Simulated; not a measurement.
# AlFH₅NSi: single points with varied inputs, part 2 of 2

Gaussian basis; the settings change from run to run. Earlier steps stand in the parts before.

## Step 9: BHLYP/aug-cc-pVTZ

This run has atoms shaken by 0.15 Å, a point charge of -1.00 e beside it, D4 dispersion, high accuracy.

Contents of in.yaml:

```yaml
crystal:
  periodic: [false, false, false]
  atoms:
    - {symbol: N, position_ang: [0.342388, 1.784006, -0.659478]}
    - {symbol: Al, position_ang: [0.842655, 0.043412, -0.442190]}
    - {symbol: F, position_ang: [1.948852, -0.586347, -1.040551]}
    - {symbol: Si, position_ang: [-1.074793, -1.258586, 0.925181]}
    - {symbol: H, position_ang: [-0.110608, 2.599172, -0.591352]}
    - {symbol: H, position_ang: [1.234865, 2.238882, -1.203756]}
    - {symbol: H, position_ang: [-1.485507, -2.404615, -0.448764]}
    - {symbol: H, position_ang: [-0.266620, -1.926005, 1.976057]}
    - {symbol: H, position_ang: [-2.072209, -0.247965, 1.301589]}
basis:
  gaussian: {orbitals: aug-cc-pVTZ, point_charges: [{charge: -1.00, position_ang: [5.190, 0.149, 0.561]}]}
hamiltonian: {xc: {name: BHLYP}, dispersion: d4}
accuracy: high
output: {forces: true}
```

Run with:

```console
dft run in.yaml --threads 2 --pin off --events-out ev --progress --plain --max-ram 4352MiB
```

What it wrote:

```text
Functional definition: BHLYP
  name "BHLYP"
  cite "Becke, J. Chem. Phys. 98, 1372 (1993) doi:10.1063/1.464304"
  cite "Becke, Phys. Rev. A 38, 3098 (1988) doi:10.1103/PhysRevA.38.3098"
  cite "Lee, Yang & Parr, Phys. Rev. B 37, 785 (1988) doi:10.1103/PhysRevB.37.785"
  parameter a = 0.5
  exchange = (1 - a)*b88_x + a*exact_x
  correlation = lyp_c
4780 factors; integrals over basis functions are off by at most 2.9e-9 eV
mean field evaluation 1: about -18754.7135 eV, gradient 6.9e1 eV
mean field evaluation 2: about -18748.8904 eV, gradient 8.3e1 eV
mean field evaluation 4: about -18763.0331 eV, gradient 4.5e0 eV
mean field evaluation 8: about -18763.1417 eV, gradient 1.5e-1 eV
mean field evaluation 16: about -18763.1418 eV, gradient 2.5e-5 eV
mean field -18763.14180534 eV, -689.5327432318 hartree, gradient 9.3e-8 eV, S^2 0.000000; 0 other end points of the search recorded, 0 dependent functions left out
the calculation of the forces begins
reference -18763.14184281 eV, -689.5327446088 hartree; 24, 24 occupied and 283, 283 virtual orbitals, 4780 factors
Total energy: -18763.38744699 eV, -689.5417703962 hartree
Atom 0 at     0.342388     1.784006    -0.659478 Å, force     6.430124    -2.096806    -2.970524 eV/Å
Atom 1 at     0.842655     0.043412    -0.442190 Å, force   -12.890256     7.028356     7.159699 eV/Å
Atom 2 at     1.948852    -0.586347    -1.040551 Å, force    10.811396    -6.121359    -6.186084 eV/Å
Atom 3 at    -1.074793    -1.258586     0.925181 Å, force     2.109232    -0.721147    -3.632987 eV/Å
Atom 4 at    -0.110608     2.599172    -0.591352 Å, force    -2.830160     2.614137     1.023138 eV/Å
Atom 5 at     1.234865     2.238882    -1.203756 Å, force    -2.460913    -1.791102     1.621592 eV/Å
Atom 6 at    -1.485507    -2.404615    -0.448764 Å, force     0.140259     1.651235     2.572834 eV/Å
Atom 7 at    -0.266620    -1.926005     1.976057 Å, force    -0.794304    -0.189013     0.165920 eV/Å
Atom 8 at    -2.072209    -0.247965     1.301589 Å, force    -0.385183    -0.429189     0.217142 eV/Å
Dipole moment:     0.436228     0.358097     0.085678 e Å
```

Run time: 66 s. Hardware: 2 threads of Arm Neoverse V2, shared host; peak memory 2.9 GiB.

Largest force 16.335 eV/Å, dipole 2.74 D.

## Step 10: r2SCANh/def2-SVPD

This run has D3(BJ) dispersion, high accuracy.

Contents of in.yaml:

```yaml
crystal:
  periodic: [false, false, false]
  atoms:
    - {symbol: N, position_ang: [0.589960, 1.790618, -0.738026]}
    - {symbol: Al, position_ang: [0.766911, 0.059683, -0.479415]}
    - {symbol: F, position_ang: [2.095850, -0.668909, -1.141834]}
    - {symbol: Si, position_ang: [-0.838416, -1.266429, 0.786378]}
    - {symbol: H, position_ang: [-0.175441, 2.340580, -0.383379]}
    - {symbol: H, position_ang: [1.230416, 2.370888, -1.256094]}
    - {symbol: H, position_ang: [-1.457695, -2.319803, -0.065460]}
    - {symbol: H, position_ang: [-0.188258, -1.944302, 1.942318]}
    - {symbol: H, position_ang: [-1.934727, -0.408626, 1.318314]}
basis:
  gaussian: {orbitals: def2-SVPD}
hamiltonian: {xc: {name: r2SCANh}, dispersion: d3bj}
accuracy: high
```

Launched as before.

What it wrote:

```text
Warning: the engine holds no damping parameters fitted to this dispersion correction and functional, so the run takes those fitted to r2scanh beside the three-body term, which d3bj leaves out (hamiltonian.dispersion, under Limitations)
Functional definition: r2SCANh
  name "r2SCANh"
  cite "Bursch, Neugebauer, Ehlert & Grimme, J. Chem. Phys. 156, 134105 (2022) doi:10.1063/5.0086040"
  cite "Furness, Kaplan, Ning, Perdew & Sun, J. Phys. Chem. Lett. 11, 8208 (2020) doi:10.1021/acs.jpclett.0c02405"
  cite "Furness, Kaplan, Ning, Perdew & Sun, J. Phys. Chem. Lett. 11, 9248 (2020) doi:10.1021/acs.jpclett.0c03077"
  parent r2scan
  parameter a = 0.1
  parameter k0 = 0.174
  parameter k1 = 0.065
  parameter a1 = 4.9479
  exchange = (1 - a)*r2scan_x(k0 = k0, k1 = k1, a1 = a1) + a*exact_x
  correlation = r2scan_c
2613 factors; integrals over basis functions are off by at most 3.7e-9 eV
mean field evaluation 1: about -18746.2950 eV, gradient 6.7e1 eV
mean field evaluation 2: about -18722.2746 eV, gradient 1.2e2 eV
mean field evaluation 4: about -18754.6004 eV, gradient 7.9e0 eV
mean field evaluation 8: about -18754.7498 eV, gradient 4.6e-1 eV
mean field evaluation 16: about -18754.7503 eV, gradient 1.8e-5 eV
mean field -18754.75029643 eV, -689.2243609673 hartree, gradient 3.5e-8 eV, S^2 0.000000; 0 other end points of the search recorded, 0 dependent functions left out
reference -18754.75029774 eV, -689.2243610155 hartree; 24, 24 occupied and 107, 107 virtual orbitals, 2613 factors
Total energy: -18754.79778444 eV, -689.2261061198 hartree
```

Run time: 14 s. Hardware: 2 threads of Arm Neoverse V2, shared host; peak memory 0.64 GiB.

## Step 11: The runs in one table

```
               level  charge  multiplicity              geometry  functions  energy (eV)   time
         RPA/pcseg-2       0             1                shaken        198   -18738.685  3.4 s
wB97X-V/ANO-RCC-VTZP       0             1               relaxed        198   -18796.835   67 s
CAM-B3LYP/def2-mTZVP       0             1                shaken         97   -18763.689  2.3 s
     wB97M-V/pcseg-2       0             1  scaled, point charge        198   -18758.281   95 s
  wPBEh/x2c-TZVPPall       0             1               relaxed        216   -18790.511  4.4 s
   B3LYP/aug-pcseg-2       0             1               relaxed        307   -18770.506    8 s
     HSE06/6-31++G**       0             1               relaxed        114   -18754.067  2.3 s
   BHLYP/aug-cc-pVTZ       0             1  shaken, point charge        307   -18763.387   66 s
   r2SCANh/def2-SVPD       0             1               relaxed        131   -18754.798   14 s
```

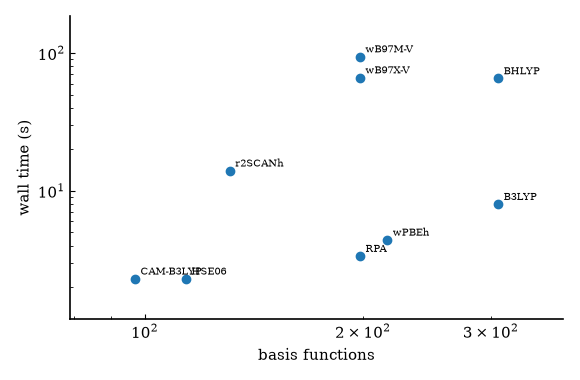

Wall time against the number of basis functions (shared host).

## Step 12: What came out

This closing draws on all 2 parts.

| quantity | value |
| --- | --- |
| runs | 9 |
| quickest | CAM-B3LYP/def2-mTZVP, 2.3 s |
| slowest | wB97M-V/pcseg-2, 95 s |
| spread of total energies, same state and geometry | 42.8 eV |
| dipole, same state and geometry | 2.08 to 2.12 D |

In words: Run time spans a factor of 41, from CAM-B3LYP/def2-mTZVP to wB97M-V/pcseg-2. The jobs differ in tasks and options as well as level. Total energies at one charge and spin differ by 43 eV between levels, so only differences within one level mean anything. Some of these runs are scalar-relativistic and others not, which shifts the totals of all-electron atoms past neon by eV; core potentials, where a basis has them, take the core out of the total altogether. At the PBE0-D4/def2-TZVP geometry and in the same state, runs without warnings or point charges leave forces up to 0.35 eV/Å (wB97X-V/ANO-RCC-VTZP), against 6.3 eV/Å where the atoms were moved.
